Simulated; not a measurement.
# Collinear magnetic orders of TbIn3, part 2 of 2

Aim: find out whether TbIn3 carries moments, and which collinear order costs least.

Plane-wave spin-polarised DFT; first run at PBE with U = 6 eV on Tb f; each input names its own settings.

So far, largest site moment (μB): step 2 (run 1 (ferro +)) 6.11; step 3 (run 2 (antiferro q=(0,1/2,1/2) +−)) 6.16.

In doubt: a part-filled 4f shell, where there is one, can sit in one of many states (steps 4, 5, 6), so energies may not be the lowest and differences between runs may mislead; couplings from runs with rigid moments are approximate, which bears on exchange couplings and what follows from them; derivatives with an open 4f shell can jump between states (in some of the runs), which bears on exchange couplings and what follows from them.

## (4) Start 3: antiferro q=(0,0,1/2) +−

Level of this step: PBE with U = 6 eV on Tb f; plane-wave spin-polarised DFT, collinear, default PAW files, self-consistent single point.

The density is converged from the given moments; the state reached depends on that start.

The shells start from the occupation matrices of the lowest run so far, in the hope that the orders share one orbital state.

This order needs a doubled cell of 8 atoms.

This run holds the same structure in another cell (b 9.179 → 4.590 Å, c 6.491 → 9.179 Å, α 45.0 → 90.0°).

Contents of input.yaml:

```yaml
crystal:
  lattice:
    - [4.5896, 0.0, 0.0]
    - [0.0, 4.5896, 0.0]
    - [0.0, 0.0, 9.1792]
  atoms:
    - { symbol: Tb, position: [0.0, 0.0, 0.0], spin: 6.0 }
    - { symbol: Tb, position: [0.0, 0.0, 0.5], spin: -6.0 }
    - { symbol: In, position: [0.0, 0.5, 0.25] }
    - { symbol: In, position: [0.0, 0.5, 0.75] }
    - { symbol: In, position: [0.5, 0.0, 0.25] }
    - { symbol: In, position: [0.5, 0.0, 0.75] }
    - { symbol: In, position: [0.5, 0.5, 0.0] }
    - { symbol: In, position: [0.5, 0.5, 0.5] }
magnetization:
  spin_polarized: true
kpoints:
  mp_grid: { grid: [10, 10, 5] }
hamiltonian:
  xc: pbe
  hubbard:
    occupation_matrices:
      a0_more:
        matrix:
          - [0.9956, 0.0, 0.0, 0.0, 0.0, 0.0, 0.0]
          - [0.0, 0.9963, 0.0, 0.0, 0.0, 0.0006, 0.0]
          - [0.0, 0.0, 0.9958, 0.0, 0.0, 0.0, -0.0001]
          - [0.0, 0.0, 0.0, 0.9959, 0.0, 0.0, 0.0]
          - [0.0, 0.0, 0.0, 0.0, 0.9959, 0.0, 0.0]
          - [0.0, 0.0006, 0.0, 0.0, 0.0, 0.996, 0.0]
          - [0.0, 0.0, -0.0001, 0.0, 0.0, 0.0, 0.9958]
      a0_less:
        matrix:
          - [0.0025, 0.0, 0.0, 0.0, 0.0, 0.0, 0.0]
          - [0.0, 0.6241, 0.0, 0.0, 0.0, 0.4812, 0.0]
          - [0.0, 0.0, 0.0042, 0.0, 0.0, 0.0, -0.0013]
          - [0.0, 0.0, 0.0, 0.0052, 0.0, 0.0, 0.0]
          - [0.0, 0.0, 0.0, 0.0, 0.0028, 0.0, 0.0]
          - [0.0, 0.4812, 0.0, 0.0, 0.0, 0.3756, 0.0]
          - [0.0, 0.0, -0.0013, 0.0, 0.0, 0.0, 0.0035]
    sites:
      - { site: 0, l: f, u_eff: 6.0, starting_ns: [{ spin: up, occupation_matrix: a0_more }, { spin: down, occupation_matrix: a0_less }] }
      - { site: 1, l: f, u_eff: 6.0, starting_ns: [{ spin: up, occupation_matrix: a0_less }, { spin: down, occupation_matrix: a0_more }] }
scf:
  occupations: { method: fermi_dirac, width: 0.15 }
  lower_state_search: "off"
checkpoint:
  write: ground.run
  compress: false
  write_wavefunctions: false
  write_every: 100000
```

Started as:

```console
$ dft run input.yaml --threads 2 --pin off --max-ram 5120MiB --backend cpu --events-out ev --progress --plain --runs-dir out
```

Numbers of over 12 decimals in the logs are rounded to 6 here.

What it wrote:

```text
[...]
Crystal: 8 atoms, lattice volume = 193.355 Å³
Basis set: ecut = 420 eV, 3751 PW (Γ)
Bands: 77, of which v1, the nominal top of the filled ones, is band 58 counted from 1 (57 counted from 0)
Symmetry: 8 space group operations
k-points: 108 of 500
[...]
Starting moments: Σ|m| = 12 μB on 2 of 8 sites
[...]
k-point 1 ↑: bands = [... 54 lower, 11.3650, 11.3656, 11.7678, 12.3571, 13.9584, 14.2188, 14.3467, 14.5808, ... 17 higher]
  k-point 2 ↑: bands = [... 54 lower, 11.3946, 11.3981, 12.4250, 13.1876, 13.2072, 14.1209, 14.2062, 14.3024, ... 17 higher]
  k-point 107 ↓: bands = [... 54 lower, 10.5427, 11.1337, 11.1395, 11.6577, 11.6704, 11.6929, 14.5892, 14.6261, ... 17 higher]
Occupation matrices written to <dir>
[key lines of the parts left out:]
SCF converged after 16 iterations (14 of them on 77 bands)
Magnetization: 0.0000 μB (58.0000 up, 58.0000 down)
Free energy (F): -53477.092879 eV
Fermi energy:    12.869143 eV
```

Elapsed: 2.3 min, on 2 threads of Arm Neoverse V1, shared host; peak memory 2.4 GiB; 4.5 min of CPU time.

Site moment by atom:

```csv
atom,site moment (μB)
Tb1,6.15
Tb2,-6.15
In3,0.00
In4,0.00
In5,0.00
In6,0.00
In7,-0.01
In8,0.01
```

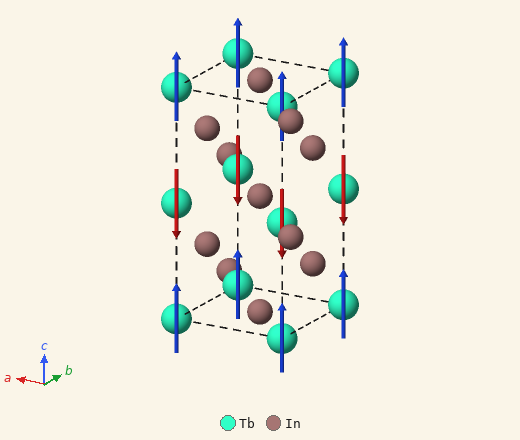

Site moment as arrows, the longest 6.15 μB. Up and down stand for the sign. Arrows give size and sign along the axis of quantisation, drawn up and down the page. The two directions have two colours. Some periodic images of atoms are drawn too.

The run ends antiferromagnetic, with moments up to 6.15 μB, 2.17 meV an atom below the first run in free energy.

## (5) Order 4, typed as antiferro q=(1/2,1/2,1/2) +−

The density is converged from the given moments; the state reached depends on that start.

To compare like with like, the orbital state of the lowest run so far is carried over.

The cell is doubled to 8 atoms to hold this order.

This run holds the same structure in another cell (a 4.590 → 9.179 Å, b 4.590 → 6.491 Å, c 9.179 → 6.491 Å, α 90.0 → 60.0°, β 90.0 → 45.0°, γ 90.0 → 45.0°).

input.yaml, the sections that differ from step 4:

```yaml
crystal:
  lattice:
    - [9.1792, 0.0, 0.0]
    - [4.5896, 4.5896, 0.0]
    - [4.5896, 0.0, 4.5896]
  atoms:
    - { symbol: Tb, position: [0.0, 0.0, 0.0], spin: 6.0 }
    - { symbol: Tb, position: [0.5, 0.0, 0.0], spin: -6.0 }
    - { symbol: In, position: [0.5, 0.5, 0.5] }
    - { symbol: In, position: [0.0, 0.5, 0.5] }
    - { symbol: In, position: [0.0, 0.0, 0.5] }
    - { symbol: In, position: [0.5, 0.0, 0.5] }
    - { symbol: In, position: [0.0, 0.5, 0.0] }
    - { symbol: In, position: [0.5, 0.5, 0.0] }
kpoints:
  mp_grid: { grid: [5, 10, 10] }
# magnetization, hamiltonian, scf, checkpoint: as in step 4
```

What it wrote:

```text
[...]
Crystal: 8 atoms, lattice volume = 193.355 Å³
Basis set: ecut = 420 eV, 3767 PW (Γ)
Bands: 77, of which v1, the nominal top of the filled ones, is band 58 counted from 1 (57 counted from 0)
Symmetry: 8 space group operations
k-points: 108 of 500
[...]
Starting moments: Σ|m| = 12 μB on 2 of 8 sites
[...]
k-point 1 ↑: bands = [... 54 lower, 10.7386, 10.7386, 11.3600, 11.3628, 11.7757, 14.5041, 14.5115, 14.6509, ... 17 higher]
  k-point 2 ↑: bands = [... 54 lower, 11.1005, 11.1134, 11.3945, 11.3949, 12.4485, 14.1191, 14.3529, 14.4879, ... 17 higher]
  k-point 107 ↓: bands = [... 54 lower, 11.3379, 11.6876, 11.6971, 11.6971, 13.1457, 13.3336, 14.2255, 14.2255, ... 17 higher]
Occupation matrices written to <dir>
[key lines of the parts left out:]
SCF converged after 16 iterations (14 of them on 77 bands)
Magnetization: 0.0000 μB (58.0000 up, 58.0000 down)
Free energy (F): -53477.083706 eV
Fermi energy:    12.874253 eV
```

Run time: 2.6 min. Hardware: 2 threads; peak memory 2.5 GiB; 5.2 min of CPU time.

The run ends antiferromagnetic, with moments up to 6.13 μB, 1.03 meV an atom below the first run in free energy.

## (6) Start 5: ferro +

The same order again, its shells started from the orbital state of the lowest run.

Changes to input.yaml since step 5:

```diff
@@ -2,13 +2,9 @@
   lattice:
-    - [9.1792, 0.0, 0.0]
-    - [4.5896, 4.5896, 0.0]
-    - [4.5896, 0.0, 4.5896]
+    - [4.5896, 0.0, 0.0]
+    - [0.0, 4.5896, 0.0]
+    - [0.0, 0.0, 4.5896]
   atoms:
     - { symbol: Tb, position: [0.0, 0.0, 0.0], spin: 6.0 }
-    - { symbol: Tb, position: [0.5, 0.0, 0.0], spin: -6.0 }
-    - { symbol: In, position: [0.5, 0.5, 0.5] }
     - { symbol: In, position: [0.0, 0.5, 0.5] }
-    - { symbol: In, position: [0.0, 0.0, 0.5] }
     - { symbol: In, position: [0.5, 0.0, 0.5] }
-    - { symbol: In, position: [0.0, 0.5, 0.0] }
     - { symbol: In, position: [0.5, 0.5, 0.0] }
@@ -17,3 +13,3 @@
 kpoints:
-  mp_grid: { grid: [5, 10, 10] }
+  mp_grid: { grid: [10, 10, 10] }
 hamiltonian:
@@ -42,3 +38,2 @@
       - { site: 0, l: f, u_eff: 6.0, starting_ns: [{ spin: up, occupation_matrix: a0_more }, { spin: down, occupation_matrix: a0_less }] }
-      - { site: 1, l: f, u_eff: 6.0, starting_ns: [{ spin: up, occupation_matrix: a0_less }, { spin: down, occupation_matrix: a0_more }] }
 scf:
```

What it wrote:

```text
[...]
Crystal: 4 atoms, lattice volume = 96.677 Å³
Basis set: ecut = 420 eV, 1863 PW (Γ)
Bands: 39, of which v1, the nominal top of the filled ones, is band 29 counted from 1 (28 counted from 0)
Symmetry: 8 space group operations
k-points: 216 of 1000
[...]
Starting moments: Σ|m| = 6 μB on 1 of 4 sites
[...]
k-point 1 ↑: bands = [... 25 lower, 4.0699, 5.0983, 9.3448, 9.9487, 11.3278, 11.3357, 11.7357, 14.4647, ... 7 higher]
  k-point 2 ↑: bands = [... 25 lower, 4.0706, 5.1022, 8.3587, 10.1449, 11.3148, 11.3347, 12.3819, 14.2368, ... 7 higher]
  k-point 215 ↓: bands = [... 25 lower, 10.6774, 10.6774, 14.6049, 14.6049, 14.6355, 14.9872, 15.0872, 15.0872, ... 7 higher]
Occupation matrices written to <dir>
[key lines of the parts left out:]
SCF converged after 16 iterations (14 of them on 39 bands)
Magnetization: 6.1366 μB (32.0683 up, 25.9317 down)
Free energy (F): -26738.537741 eV
Fermi energy:    12.876329 eV
```

It took 1.9 min on 2 threads; peak memory 1.5 GiB.

The run ends ferromagnetic, with moments up to 6.11 μB.

It ends on the same state as the earlier run of this order.

## (7) The states side by side

Lowest of the starts tried; no proof of the ground state. Ranking, by row:

```csv
typed order,final state,order kept,energy over the lowest (meV an atom),energy (meV a magnetic atom),largest moment (μB),net moment (μB a cell),atoms
"antiferro q=(0,1/2,1/2) +-",antiferromagnetic,yes,0,0,6.16,0,8
"antiferro q=(0,0,1/2) +-",antiferromagnetic,yes,0.309,1.237,6.147,0,8
"antiferro q=(1/2,1/2,1/2) +-",antiferromagnetic,yes,1.456,5.824,6.133,0,8
ferro +,ferromagnetic,yes,2.484,9.936,6.114,6.137,4
```

## (8) Against a Heisenberg model

Couplings from a run on the lowest state (rigid moments), the nearest shells, then any above a tenth of the largest J:

```csv
pair,distance (Å),mean J (meV),range within the shell (meV)
Tb–Tb,4.59,-0.451,0.18
Tb–Tb,6.49,-0.400,0.23
Tb–Tb,7.95,0.100,0
Tb–Tb,9.18,0.0139,0.0099
```

With E = −Σ J e·e over ordered pairs, summed pair by pair out to 10.26 Å, the orders cost (meV a magnetic atom):

```csv
typed order,self-consistent,from the couplings
"antiferro q=(0,1/2,1/2) +-",0.0,0.0
"antiferro q=(0,0,1/2) +-",1.2,1.1
"antiferro q=(1/2,1/2,1/2) +-",5.8,4.6
ferro +,9.9,7.9
```

## (9) Results

```json
{
  "lowest state found": "antiferromagnetic (typed antiferro q=(0,1/2,1/2) +−)",
  "largest site moment in that state": "6.16 μB",
  "net moment a cell in that state": "0 μB",
  "next state": "antiferromagnetic, 1.24 meV a magnetic atom higher"
}
```

**Reading.** Of the runs that finished, the antiferromagnetic state from the start «antiferro q=(0,1/2,1/2) +−» lies lowest, with moments up to 6.16 μB, 1.2 meV a magnetic atom below the next, another antiferromagnetic state. The two lowest states lie so close that the mesh, the functional or spin–orbit coupling could swap them. The moments on Tb change by no more than 1 % between the orders, so they keep their size. A coupling run on the lowest state with moments reads a negative rotation (-5.3 meV a cell at q = (-0.50, 0.00, -0.50) of its cell, a point of a coarse mesh), so another order, collinear or not, may lie lower; for orders in the ranking the self-consistent energies outweigh this reading. The couplings rank the orders as the self-consistent runs do; the largest miss is 2.08 meV, on an order at 9.94 meV.

What this leaves open: Only free energies at a smearing of 0.15 eV are compared; with states at the Fermi level the differences shift at zero width. Only 4 distinct collinear end states were compared; further patterns, canted and longer-period orders are not in the ranking. The cell is a database entry; whether it is the phase that this substance takes at low temperature was not checked, so the results belong to this structure alone. The program's own search for lower states was off in the run that this rests on. Open f shells have many stationary orbital fillings and no spin–orbit coupling acts here, so the state need not be the lowest and spin-only moments miss the orbital part.

[Logs and program files are shortened in this print: banners, set-up blocks, solver, clock and traceback lines can be left out without a mark of their own.]

[Logs are printed without paths, hosts, clocks, repeated set-up lines and the standing remarks that a program may print on its own settings, such as how far it seeks lower states.]

[Hosts, paths, dates, database ids (printed as entryN), source tags and the programs' standing remarks are cut or masked in the printed files.]

[Where a cell is said to come from a database of computed structures, the database is the Materials Project.]
